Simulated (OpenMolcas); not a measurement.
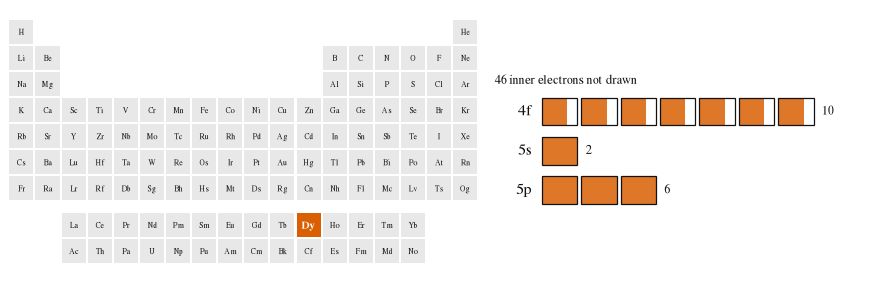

Fig. 1: Left, the place of dysprosium in the periodic table; right, the outer shells of the leading configuration of the lowest level: a box for each of the 2l + 1 orbitals, shaded by the share of the shell that is filled, with the electron count at the right.

Multiconfigurational calculation: Dy²⁺ (part 1 of 2)

System: Dy²⁺, among 4 point charges of −1 e at 2.65 Å, tetrahedron (Td), whose field is part of the energies.
Method: state-averaged CASSCF, active space 10 electrons in the shell 4f, basis ANO-RCC-VDZP, DKH2 scalar Hamiltonian, spin-orbit coupling by RASSI with atomic mean-field integrals (OpenMolcas).

### Input file
```
&GATEWAY
Coord
1

Dy 0.0 0.0 0.0
Basis=ANO-RCC-VDZP
Group=NoSym
NoMove
AngMom=0.0 0.0 0.0
AMFI
XField
4 Angstrom 0
1.529978 1.529978 1.529978 -1.000000
1.529978 -1.529978 -1.529978 -1.000000
-1.529978 1.529978 -1.529978 -1.000000
-1.529978 -1.529978 1.529978 -1.000000
&SEWARD
&RASSCF
FileOrb=start.orb
Symmetry=1
Spin=5
nActEl=10 0 0
Inactive=27
Ras2=7
CIRoot=35 35 1
SDav=35
CIMx=300
Iter=120 100
PrWF=0.3
OrbListing=Nothing
MaxOrb=0
>>> COPY $Project.JobIph JOB001
&RASSCF
FileOrb=start.orb
Symmetry=1
Spin=3
nActEl=10 0 0
Inactive=27
Ras2=7
CIRoot=162 162 1
SDav=210
CIMx=300
Iter=120 100
PrWF=0.3
OrbListing=Nothing
MaxOrb=0
CIOnly
>>> COPY $Project.JobIph JOB002
&RASSCF
FileOrb=start.orb
Symmetry=1
Spin=1
nActEl=10 0 0
Inactive=27
Ras2=7
CIRoot=162 162 1
SDav=196
CIMx=300
Iter=120 100
PrWF=0.3
OrbListing=Nothing
MaxOrb=0
CIOnly
>>> COPY $Project.JobIph JOB003
&RASSI
NrOfJobIphs=3 32 106 31
1 2 3 4 5 6 7 8 9 10 11 12 13 14 15 16 17 18 19 20 21 22 23 24 25 26 27
28 29 30 31 32
1 2 3 4 5 6 7 8 9 10 11 12 13 14 15 16 17 18 19 20 21 22 23 24 25 26 27
28 29 30 31 32 33 34 35 36 37 38 39 40 41 42 43 44 45 46 47 48 49 50 51
52 53 54 55 56 57 58 59 60 61 62 63 64 65 66 67 68 69 70 71 72 73 74 75
76 77 78 79 80 81 82 83 84 85 86 87 88 89 90 91 92 93 94 95 96 97 98 99
100 101 102 103 104 105 106
1 2 3 4 5 6 7 8 9 10 11 12 13 14 15 16 17 18 19 20 21 22 23 24 25 26 27
28 29 30 31
IphNames
JOB001
JOB002
JOB003
EJob
SpinOrbit
DIPRint=1.0
SOCoupling=1000.0
Subsets=2
Property=9
'ANGMOM' 1 'ANGMOM' 2 'ANGMOM' 3 'MLTPL  1' 1 'MLTPL  1' 2 'MLTPL  1' 3
'AMFI' 1 'AMFI' 2 'AMFI' 3
SOProperty=3
'ANGMOM' 1 'ANGMOM' 2 'ANGMOM' 3
```

The file start.orb holds starting orbitals from an earlier step. A driver script formed the levels outside the program, from RASSI's spin-orbit matrix and the active-space energies, averaged over the components of each term or state.

Hardware: 1 thread of Arm Neoverse N1, 24 GiB of memory available, shared host.

Run as:
```bash
OMP_NUM_THREADS=1 MOLCAS_MEM=2252 MOLCAS_PROJECT=a pymolcas a.inp > a.log  # once for each step of the input, in one work folder
```

### Output (extracts)
```
--- SEWARD ---
Basis set label: DY.ANO-RCC...7S6P4D2F1G.

      Electronic valence basis set:
      ------------------
      Associated Effective Charge  66.000000 au
      Associated Actual Charge     66.000000 au
      Nuclear Model: Point charge

      Shell  nPrim  nBasis  Cartesian Spherical Contaminant
         s      25       7        X
         p      22       6        X
         d      15       4                 X
         f      11       2                 X
         g       4       1                 X
                  Relativistic Douglas-Kroll-Hess integrals:
                    - DKH order of Hamiltonian: 2
                    - DKH order of Properties : 0
                  Atomic mean-field integrals
--- RASSCF ---
Wave function specifications:
      -----------------------------

      Number of closed shell electrons          54
      Number of electrons in active shells      10
      Max number of holes in RAS1 space          0
      Max nr of electrons in RAS3 space          0
      Number of inactive orbitals               27
      Number of active orbitals                  7
      Number of secondary orbitals              34
      Spin quantum number                      2.0
      State symmetry                             1
Orbital specifications:
      -----------------------

      Symmetry species                           1
                                                 a
      Frozen orbitals                            0
      Inactive orbitals                         27
      Active orbitals                            7
      RAS1 orbitals                              0
      RAS2 orbitals                              7
      RAS3 orbitals                              0
      Secondary orbitals                        34
      Deleted orbitals                           0
      Number of basis functions                 68
      Number of CSFs                            35
      Number of root(s) required                35
      Iter CI   SX   CI       RASSCF       Energy    max ROT     max BLB   max BLB  Level Ln srch  Step   QN
          iter iter root      energy       change     param      element    value   shift minimum  type update
 Nr of preliminary CI iterations:   1
      Total energies have been shifted. Add               -12000.00 au
        1   1    9    0  -147.27983222    0.00E+00  -2.65E-02   31  56 1 -1.10E-01*  0.37   0.00    SX    NO
        2   1    9    0  -147.28281382   -2.98E-03* -2.65E-02   29  54 1  1.07E-01*  0.19   0.00    SX    NO
        3   1    9    0  -147.27966323    3.15E-03* -2.90E-02   31  56 1 -1.21E-01*  0.39   0.00    SX    NO
        4   1    9    0  -147.27875240    9.11E-04*  3.12E-02   33  58 1  1.26E-01*  0.18   0.00    SX    NO
        5   1    9    0  -147.27392341    4.83E-03* -1.09E-02   31  56 1 -1.40E-01*  0.41   0.47    LS   YES
        6   1    8    0  -147.29380288   -1.99E-02* -1.11E-02   31  56 1 -4.88E-02*  0.33   1.52    SX   YES
        7   1    8    0  -147.29411625   -3.13E-04* -1.07E-02   33  58 1  4.60E-02*  0.24   0.52    SX   YES
        8   1    8    0  -147.29417804   -6.18E-05* -1.04E-02   31  56 1 -4.53E-02*  0.32   0.50    SX   YES
        9   1    8    0  -147.29438770   -2.10E-04*  1.01E-02   33  58 1  4.34E-02*  0.25   0.51    SX   YES
       10   1    8    0  -147.29441244   -2.47E-05* -9.89E-03   31  56 1 -4.30E-02*  0.32   0.50    SX   YES
       11   1    8    0  -147.29456992   -1.57E-04*  9.69E-03   33  58 1  4.15E-02*  0.25   0.51    SX   YES
       12   1    8    0  -147.29457433   -4.41E-06*  9.53E-03   33  58 1 -4.13E-02*  0.32   0.50    SX   YES
       13   1    8    0  -147.29469945   -1.25E-04*  9.38E-03   33  58 1  4.01E-02*  0.25   0.51    SX   YES
       14   1    8    0  -147.29469119    8.26E-06*  6.58E-03   33  58 1 -4.00E-02*  0.32   0.50    SX   YES
       15   1    7    0  -147.29621479   -1.52E-03*  1.89E-03   33  58 1  1.61E-02*  0.27   0.71    QN   YES
       16   1    6    0  -147.29650716   -2.92E-04*  4.84E-05   31  56 1 -1.13E-04*  0.28   0.99    QN   YES
       17   1    5    0  -147.29650720   -3.51E-08*  4.43E-05   31  43 1 -3.06E-05   0.28   1.29    QN   YES
       18   1    5    0  -147.29650721   -6.86E-09  -3.42E-05   31  43 1 -1.48E-05   0.28   1.53    QN   YES
      Convergence after 18 iterations
       19   1    5    0  -147.29650721   -2.16E-09  -3.42E-05   25  37 1  8.81E-06   0.28   1.53    QN   YES
      Natural orbitals and occupation numbers for root  1
      sym 1:   1.434148   1.206374   1.434148   1.497061   1.497061   1.497061   1.434148
      Natural orbitals and occupation numbers for root  2
      sym 1:   1.695211   1.021821   1.787189   1.426412   1.207151   1.297431   1.564785
      Natural orbitals and occupation numbers for root  3
      sym 1:   1.217925   1.014353   1.425703   1.776741   1.570414   1.280521   1.714344
::    RASSCF root number  1 Total energy: -12147.37138124
::    RASSCF root number  2 Total energy: -12147.37135073
::    RASSCF root number  3 Total energy: -12147.37135073
::    RASSCF root number  4 Total energy: -12147.37135073
::    RASSCF root number  5 Total energy: -12147.37131650
::    RASSCF root number  6 Total energy: -12147.37131650
::    RASSCF root number  7 Total energy: -12147.37131650
::    RASSCF root number  8 Total energy: -12147.37118455
::    RASSCF root number  9 Total energy: -12147.37114950
::    RASSCF root number 10 Total energy: -12147.37114950
::    RASSCF root number 11 Total energy: -12147.37114950
::    RASSCF root number 12 Total energy: -12147.37113777
::    RASSCF root number 13 Total energy: -12147.37113777
::    RASSCF root number 14 Total energy: -12147.29669521
::    RASSCF root number 15 Total energy: -12147.29654208
::    RASSCF root number 16 Total energy: -12147.29654208
::    RASSCF root number 17 Total energy: -12147.29654208
::    RASSCF root number 18 Total energy: -12147.29650901
::    RASSCF root number 19 Total energy: -12147.29641085
::    RASSCF root number 20 Total energy: -12147.29641085
::    RASSCF root number 21 Total energy: -12147.29641085
::    RASSCF root number 22 Total energy: -12147.25409232
::    RASSCF root number 23 Total energy: -12147.25394046
::    RASSCF root number 24 Total energy: -12147.25394046
::    RASSCF root number 25 Total energy: -12147.25394046
::    RASSCF root number 26 Total energy: -12147.25383158
::    RASSCF root number 27 Total energy: -12147.25383158
::    RASSCF root number 28 Total energy: -12147.25352458
::    RASSCF root number 29 Total energy: -12147.25352458
::    RASSCF root number 30 Total energy: -12147.25352458
--- RASSCF ---
Wave function specifications:
      -----------------------------

      Number of closed shell electrons          54
      Number of electrons in active shells      10
      Max number of holes in RAS1 space          0
      Max nr of electrons in RAS3 space          0
      Number of inactive orbitals               27
      Number of active orbitals                  7
      Number of secondary orbitals              34
      Spin quantum number                      1.0
      State symmetry                             1
Orbital specifications:
      -----------------------

      Symmetry species                           1
                                                 a
      Frozen orbitals                            0
      Inactive orbitals                         27
      Active orbitals                            7
      RAS1 orbitals                              0
      RAS2 orbitals                              7
      RAS3 orbitals                              0
      Secondary orbitals                        34
      Deleted orbitals                           0
      Number of basis functions                 68
      Number of CSFs                           210
      Number of root(s) required               162
      Iter CI   SX   CI       RASSCF       Energy    max ROT     max BLB   max BLB  Level Ln srch  Step   QN
          iter iter root      energy       change     param      element    value   shift minimum  type update
 Nr of preliminary CI iterations:   1
        1   1    0    0-12147.19532210    0.00E+00   0.00E+00   29  54 1 -8.79E-03*  0.00   0.00    SX    NO
      Natural orbitals and occupation numbers for root  1
      sym 1:   1.402158   1.460053   1.444491   1.444491   1.444491   1.402158   1.402158
      Natural orbitals and occupation numbers for root  2
      sym 1:   1.406826   1.428779   1.405215   1.440874   1.437146   1.436880   1.444281
      Natural orbitals and occupation numbers for root  3
      sym 1:   1.433401   1.428759   1.444159   1.437056   1.409974   1.407050   1.439603
::    RASSCF root number  1 Total energy: -12147.28261312
::    RASSCF root number  2 Total energy: -12147.28260931
::    RASSCF root number  3 Total energy: -12147.28260931
::    RASSCF root number  4 Total energy: -12147.28260931
::    RASSCF root number  5 Total energy: -12147.28260724
::    RASSCF root number  6 Total energy: -12147.28260724
::    RASSCF root number  7 Total energy: -12147.28260724
::    RASSCF root number  8 Total energy: -12147.28260049
::    RASSCF root number  9 Total energy: -12147.28260049
::    RASSCF root number 10 Total energy: -12147.28257431
::    RASSCF root number 11 Total energy: -12147.28257431
::    RASSCF root number 12 Total energy: -12147.28257431
::    RASSCF root number 13 Total energy: -12147.28256408
::    RASSCF root number 14 Total energy: -12147.28256408
::    RASSCF root number 15 Total energy: -12147.28256408
::    RASSCF root number 16 Total energy: -12147.25793681
::    RASSCF root number 17 Total energy: -12147.25793681
::    RASSCF root number 18 Total energy: -12147.25793681
::    RASSCF root number 19 Total energy: -12147.25791616
::    RASSCF root number 20 Total energy: -12147.25791616
::    RASSCF root number 21 Total energy: -12147.25777691
::    RASSCF root number 22 Total energy: -12147.25777691
::    RASSCF root number 23 Total energy: -12147.25777691
::    RASSCF root number 24 Total energy: -12147.25772945
::    RASSCF root number 25 Total energy: -12147.25772945
::    RASSCF root number 26 Total energy: -12147.25772945
::    RASSCF root number 27 Total energy: -12147.24836969
::    RASSCF root number 28 Total energy: -12147.24836969
::    RASSCF root number 29 Total energy: -12147.24836969
::    RASSCF root number 30 Total energy: -12147.24835438
--- RASSCF ---
Wave function specifications:
      -----------------------------

      Number of closed shell electrons          54
      Number of electrons in active shells      10
      Max number of holes in RAS1 space          0
      Max nr of electrons in RAS3 space          0
      Number of inactive orbitals               27
      Number of active orbitals                  7
      Number of secondary orbitals              34
      Spin quantum number                      0.0
      State symmetry                             1
Orbital specifications:
      -----------------------

      Symmetry species                           1
                                                 a
      Frozen orbitals                            0
      Inactive orbitals                         27
      Active orbitals                            7
      RAS1 orbitals                              0
      RAS2 orbitals                              7
      RAS3 orbitals                              0
      Secondary orbitals                        34
      Deleted orbitals                           0
      Number of basis functions                 68
      Number of CSFs                           196
      Number of root(s) required               162
      Iter CI   SX   CI       RASSCF       Energy    max ROT     max BLB   max BLB  Level Ln srch  Step   QN
          iter iter root      energy       change     param      element    value   shift minimum  type update
 Nr of preliminary CI iterations:   1
        1   1    0    0-12147.12018836    0.00E+00   0.00E+00   29  54 1 -1.53E-02*  0.00   0.00    SX    NO
      Natural orbitals and occupation numbers for root  1
      sym 1:   1.461255   1.356494   1.461255   1.419914   1.419914   1.419914   1.461255
      Natural orbitals and occupation numbers for root  2
      sym 1:   1.310603   1.261731   1.356454   1.677554   1.431055   1.564881   1.397722
      Natural orbitals and occupation numbers for root  3
      sym 1:   1.599267   1.283712   1.372882   1.452828   1.553990   1.332072   1.405248
::    RASSCF root number  1 Total energy: -12147.22838077
::    RASSCF root number  2 Total energy: -12147.22837523
::    RASSCF root number  3 Total energy: -12147.22837523
::    RASSCF root number  4 Total energy: -12147.22837523
::    RASSCF root number  5 Total energy: -12147.22837103
::    RASSCF root number  6 Total energy: -12147.22837103
::    RASSCF root number  7 Total energy: -12147.22835768
::    RASSCF root number  8 Total energy: -12147.22835768
::    RASSCF root number  9 Total energy: -12147.22835768
::    RASSCF root number 10 Total energy: -12147.22832023
::    RASSCF root number 11 Total energy: -12147.22832023
::    RASSCF root number 12 Total energy: -12147.22832023
::    RASSCF root number 13 Total energy: -12147.22831525
::    RASSCF root number 14 Total energy: -12147.22831525
::    RASSCF root number 15 Total energy: -12147.22831237
::    RASSCF root number 16 Total energy: -12147.22831237
::    RASSCF root number 17 Total energy: -12147.22831237
::    RASSCF root number 18 Total energy: -12147.21226937
::    RASSCF root number 19 Total energy: -12147.21226937
::    RASSCF root number 20 Total energy: -12147.21202817
::    RASSCF root number 21 Total energy: -12147.21202817
::    RASSCF root number 22 Total energy: -12147.21202817
::    RASSCF root number 23 Total energy: -12147.19991997
::    RASSCF root number 24 Total energy: -12147.19991997
::    RASSCF root number 25 Total energy: -12147.19991997
::    RASSCF root number 26 Total energy: -12147.19963039
::    RASSCF root number 27 Total energy: -12147.19963039
::    RASSCF root number 28 Total energy: -12147.19954232
::    RASSCF root number 29 Total energy: -12147.19954232
::    RASSCF root number 30 Total energy: -12147.19954232
```

(Continued in part 2.) Outcome of the run: converged.

Time and hardware: the OpenMolcas run behind this took 1.9 min of wall time on one thread of Arm Neoverse N1. The machine was shared with other jobs.
